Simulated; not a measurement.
## AlAs: single-point calculation

- system: AlAs (P6₃mc, 8 atoms in the cell)
- method: DFT PBE, scalar-relativistic, plane waves, PAW, PAW set soft_1, no spin polarisation

The structure derives from a Materials Project entry. Figures and captions count atoms from 1; the log counts them from 0 in places.

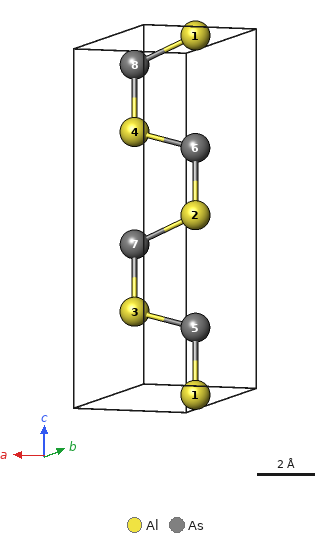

The structure (ball-and-stick view of the cell of the calculation, seen at an oblique angle; atoms are numbered from 1 in the order of the input). An atom can appear more than once, as a periodic image. Near neighbours in the periodic cell (some may lie outside the picture): Al has 4 As at 2.48 to 2.49 Å; As has 4 Al at 2.48 to 2.49 Å.

### Input file
```yaml
crystal:
  lattice:
    - [4.041514563, 0.0, 0.0]
    - [-2.0207572815, 3.5000542813, 0.0]
    - [0.0, 0.0, 13.2812297951]
  atoms:
    - { symbol: Al, position: [0.3333333333, 0.6666666667, 0.0003453452] }
    - { symbol: Al, position: [0.3333333333, 0.6666666667, 0.5003453452] }
    - { symbol: Al, position: [0.6666666667, 0.3333333333, 0.2503453452] }
    - { symbol: Al, position: [0.6666666667, 0.3333333333, 0.7503453452] }
    - { symbol: As, position: [0.3333333333, 0.6666666667, 0.1876546548] }
    - { symbol: As, position: [0.3333333333, 0.6666666667, 0.6876546548] }
    - { symbol: As, position: [0.6666666667, 0.3333333333, 0.4376546548] }
    - { symbol: As, position: [0.6666666667, 0.3333333333, 0.9376546548] }
basis:
  ecutwfc: 420
kpoints:
  mp_grid: { grid: [9, 9, 2] }
hamiltonian:
  xc: pbe
  pseudopotentials: { kind: paw, paw: { folder: soft_1 } }
scf:
  occupations: { method: gaussian, width: 0.05 }
output:
  forces: true
  stress: true
  eigenvalues: true
  write_density: true
  write_potential: true
  elf: true
  volumetric_format: npy
```

Launch command:
```bash
dft run input.yaml --threads 2 --pin off --max-ram 4096MiB --backend cpu --events-out ev --progress --plain --runs-dir out
```

### The program's output
```
Engine: dft, aarch64-unknown-linux-gnu
Pseudopotentials: kind: paw
Pseudopotential: Al, paw, valence charge 3, recommended cutoff 420 eV (normal), [file]
Pseudopotential: As, paw, valence charge 15, recommended cutoff 420 eV (normal), [file]
Functional definition: PBE
  parameter kappa = 0.804
  parameter beta = 0.06672455060314922
  exchange = pbe_x(kappa = kappa, mu = beta*pi^2/3)
  correlation = pbe_c(beta = beta)
Crystal: 8 atoms, lattice volume = 187.870 Å³
Basis set: ecut = 420 eV, 3657 PW (Γ), exchange–correlation on 60×60×180 points (8 copies of the dense FFT grid, shifted against one another)
Bands: 44, of which v1, the nominal top of the filled ones, is band 36 counted from 1 (35 counted from 0)
Symmetry: 24 space group operations
Space group: P63mc (ITA 186), of the structure as read, at distance tolerance 5.7e-5 Å
k-points: 24 of 162
Non-local potential: Al, projectors of the file, l = 0: 2, l = 1: 2, l = 2: 1
Non-local potential: As, projectors of the file, l = 0: 2, l = 1: 2, l = 2: 3, l = 3: 1
PAW form: soft (Blöchl's): semilocal exchange-correlation on the pseudo side does not see the compensation charge
PAW one-centre angular grid: Al, 110 points (default); XC on 64 Gauss nodes
PAW one-centre angular grid: As, 590 points (default); XC on 64 Gauss nodes
Initial density: superposition of atomic densities (chi_scale 0.1, normalization cell, long waves kept (reshape's long-wave potential 0.00 eV rms))
Initial wavefunctions: pseudopotential atomic-orbital guess
Functional: x = pbe(κ = 0.804, μ = 0.2195149727645171), c = pbe(β = 0.06672455060314922)
SCF iter   1: F=—  HF=-21578.940188 eV  |F-HF|=—  |Δ(HF+E_count)|=         —  Δρ=3.52e-2  dr2=2.64e0  ethr=3.10e-3  ⟨swp⟩=7.0  Hψ=4383  notcnv=0
preconditioner: auto → Resta (q_TF=auto, 2.325 Å⁻¹)  ε∞=4.3  [insulator: Δε(μ)=1.926 eV  Ē_g=8.457 eV  σ=0.050 eV  W_gap=1.00  n_scr=50 (ndim 8)  ℏωp=15.3 eV  f_vac=0.000  D(μ)=0.00/eV (n_scr^D=0)  ε∞_Penn≈4.3]
SCF iter   2: F=—  HF=-21578.596271 eV  |F-HF|=—  |Δ(HF+E_count)|=   3.44e-1  Δρ=2.09e-2  dr2=8.81e-1  ethr=3.10e-3  ⟨swp⟩=1.3  Hψ=1263  notcnv=0  defer=8
SCF iter   3: F=—  HF=-21578.458432 eV  |F-HF|=—  |Δ(HF+E_count)|=   1.38e-1  Δρ=2.93e-3  dr2=2.32e-2  ethr=1.22e-3  ⟨swp⟩=3.0  Hψ=1974  notcnv=0  defer=69
SCF iter   4: F=—  HF=-21578.445013 eV  |F-HF|=—  |Δ(HF+E_count)|=   1.34e-2  Δρ=1.62e-3  dr2=6.04e-3  ethr=3.22e-5  ⟨swp⟩=2.0  Hψ=1974  notcnv=0  defer=69
SCF iter   5: F=—  HF=-21578.450957 eV  |F-HF|=—  |Δ(HF+E_count)|=   5.94e-3  Δρ=3.80e-4  dr2=4.64e-4  ethr=8.38e-6  ⟨swp⟩=2.0  Hψ=1394  notcnv=0  defer=69
SCF iter   6: F=—  HF=-21578.451785 eV  |F-HF|=—  |Δ(HF+E_count)|=   8.28e-4  Δρ=8.10e-5  dr2=1.35e-5  ethr=6.44e-7  ⟨swp⟩=3.0  Hψ=1851  notcnv=0  defer=69
SCF iter   7: F=—  HF=-21578.451820 eV  |F-HF|=—  |Δ(HF+E_count)|=   3.49e-5  Δρ=1.31e-5  dr2=3.98e-7  ethr=1.87e-8  ⟨swp⟩=2.0  Hψ=1920  notcnv=0  defer=69
SCF iter   8: F=-21578.451821 eV  HF=-21578.451821 eV  |F-HF|=3.57e-8  |Δ(HF+E_count)|=   1.14e-6  Δρ=3.09e-6  dr2=2.64e-8  ethr=1.39e-10  ⟨swp⟩=14.8  Hψ=7342  notcnv=0
SCF 1 converged in 8 iterations: F = -21578.451821 eV  dr2 = 2.64e-8
  greatest PAW one-centre occupation: 0.999 electrons in one spin orbital (limit 2), on the As atom at site 7 (counted from 0), in its partial waves of l = 2
```

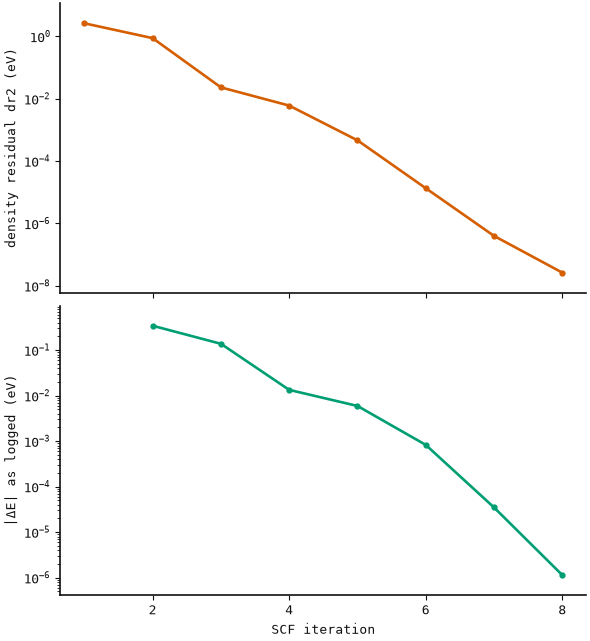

Convergence of the self-consistent field: density residual dr2 and size of the energy change against the SCF iteration. The residual falls at every step.

```
SCF converged after 8 iterations
Free energy (F): -21578.451821 eV
Harris-Foulkes:  -21578.451821 eV  (|F-HF|=3.57e-8)
Internal energy: -21578.451821 eV  (E = F + TS)
E sigma→0 (E₀):  -21578.451821 eV
Fermi energy:    6.684944 eV
--- Per-component energies (eV) ---
  E_band       = -1107.888478
  E_kinetic    = 479.970086
  E_local      = -9635.279098  (includes V_loc(G=0)·N_el)
  E_nonlocal   = -1533.139978
  E_hartree    = 5227.586081
  E_xc         = -431.619817
  E_vxc        = -410.695461  (∫ρ·V_xc dr)
  E_paw        = -9931.853806  (= ΣΔE_a)
  E_vpaw       = -463.921675  (= ΣTr[D̂ρ^β])
  E_aug_tail   = -0.000032  (compensation charges beyond the density's cutoff)
  E_ewald      = -5754.115257
  E_smearing   = -0.000000  (= −TS)
  E_closure    = 0.000000  (closes the sum)
  Σ components = -21578.451821   (vs F -21578.451821, Δ=0.00e0)
--- Forces (eV/Å), atoms counted from 1 ---
  atom   1  Al    -0.00000000    -0.00000000     0.00167257
  atom   2  Al     0.00000000    -0.00000000     0.00167257
  atom   3  Al     0.00000000     0.00000000     0.00167257
  atom   4  Al     0.00000000     0.00000000     0.00167257
  atom   5  As    -0.00000000    -0.00000000    -0.00168619
  atom   6  As    -0.00000000    -0.00000000    -0.00168619
  atom   7  As     0.00000000     0.00000000    -0.00168619
  atom   8  As    -0.00000000     0.00000000    -0.00168619
  max |Σ_I F_I| component: 5.45e-5 eV/Å
--- Stress (GPa, compression-positive) ---
        0.012630       0.000000       0.000000
       -0.000000       0.012630      -0.000000
        0.000000       0.000000       0.021157
  P = ⅓ Tr σ = 0.0155 GPa (0.155 kbar)
--- Band table (eV; the first three rows and the last of 24) ---
  k-point 0: bands = ["-28.6354", "-28.6353", "-28.6353", "-28.6352", "-28.6332", "-28.6332", "-28.6330", "-28.6330", "-28.6330", "-28.6330", "-28.6328", "-28.6328", "-28.6247", "-28.6247", "-28.6245", "-28.6245", "-28.6245", "-28.6245", "-28.6242", "-28.6242", "-5.9379", "-5.3893", "-5.3893", "-4.6025", "0.3239", "2.3999", "2.3999", "4.8947", "4.8947", "5.3140", "5.3140", "5.3140", "5.3140", "5.7176", "5.8363", "5.8363", "7.5325", "7.6326", "8.2781", "8.2781", "9.7879", "9.7879", "10.2176", "10.3651"]
  k-point 1: bands = ["-28.6354", "-28.6354", "-28.6352", "-28.6352", "-28.6331", "-28.6331", "-28.6331", "-28.6331", "-28.6328", "-28.6328", "-28.6328", "-28.6328", "-28.6247", "-28.6247", "-28.6247", "-28.6247", "-28.6243", "-28.6243", "-28.6243", "-28.6243", "-5.7921", "-5.7921", "-4.8739", "-4.8739", "0.9238", "0.9238", "4.2899", "4.2899", "5.0096", "5.0096", "5.0096", "5.0096", "5.6690", "5.6690", "5.6690", "5.6690", "7.7334", "7.7334", "8.6010", "8.6010", "9.9300", "9.9300", "9.9300", "9.9300"]
  k-point 2: bands = ["-28.6353", "-28.6352", "-28.6352", "-28.6351", "-28.6332", "-28.6331", "-28.6330", "-28.6330", "-28.6329", "-28.6329", "-28.6328", "-28.6327", "-28.6247", "-28.6247", "-28.6245", "-28.6245", "-28.6244", "-28.6244", "-28.6243", "-28.6242", "-5.8349", "-5.2956", "-5.2956", "-4.5294", "0.4133", "2.3503", "2.3503", "4.0420", "4.6618", "4.6618", "4.6851", "4.8701", "5.1384", "5.1384", "5.6056", "5.7269", "8.2433", "8.3928", "8.8953", "8.8953", "9.6719", "10.0486", "10.0941", "10.0941"]
  k-point 23: bands = ["-28.6346", "-28.6346", "-28.6346", "-28.6346", "-28.6328", "-28.6328", "-28.6328", "-28.6328", "-28.6328", "-28.6328", "-28.6324", "-28.6324", "-28.6245", "-28.6245", "-28.6243", "-28.6243", "-28.6243", "-28.6243", "-28.6240", "-28.6240", "-4.2051", "-4.2051", "-4.2051", "-4.2051", "0.7869", "0.7869", "0.7869", "0.7869", "2.0817", "2.0817", "3.1322", "3.1322", "3.9011", "3.9011", "3.9011", "3.9011", "8.7996", "8.7996", "9.6403", "9.6403", "9.6403", "9.6403", "11.8789", "11.8789"]
```

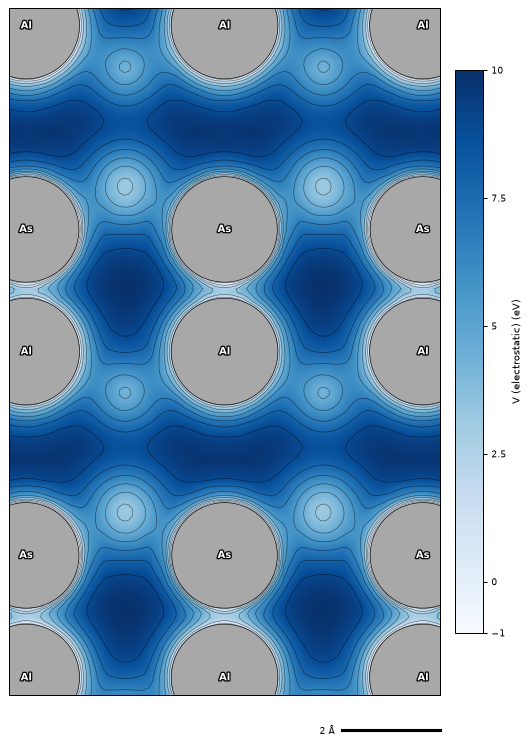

Electrostatic potential energy of an electron on the (010) plane of the calculation cell. Grey discs, where drawn, cover atomic cores. Atoms in the plane: Al and As. Outside the cores the potential energy rises away from the atoms and is highest about 2.3 Å from the nearest atoms; outside the discs it spans about 10 eV, and its zero is arbitrary. In a PAW calculation such maps are meaningful between the atoms, not at the nuclei.

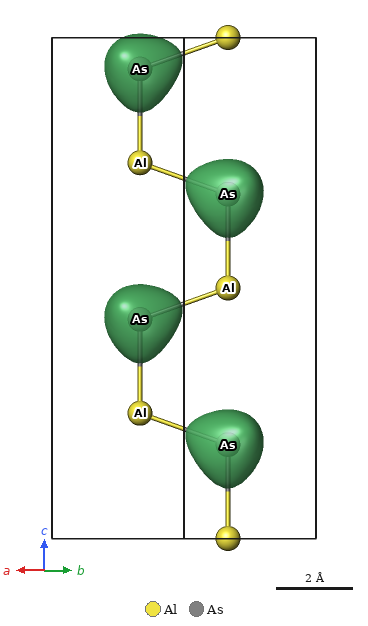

Isosurface of the valence charge density (pseudo) at 0.5 e/Å³ (green), seen along [110]. Sticks mark near contacts. The outline is the calculation cell. At this value the density breaks into separate islands; it holds about 65 % of the electrons treated as valence. It is pinched off along the Al–As (2.48 Å) contacts. On the grid the lowest density along these lines, outside the cores, is 0.34 e/Å³ (Al–As, 2.48 Å).

### Summary

- outcome: converged
- space group (tolerance 0.01 Å): P6₃mc (186)
- electrons treated: 72
- free energy: −21578.4518 eV
- Fermi energy: 6.685 eV
- gap on the k-point mesh: 1.70 eV
- pressure: 0.02 GPa
- largest force (length of the vector): 0.002 eV/Å
- hardware: 2 threads of Arm Neoverse N1, 98 GiB of memory available, shared host
- wall time: 20 s (CPU time 38 s)
- peak memory: 0.47 GiB
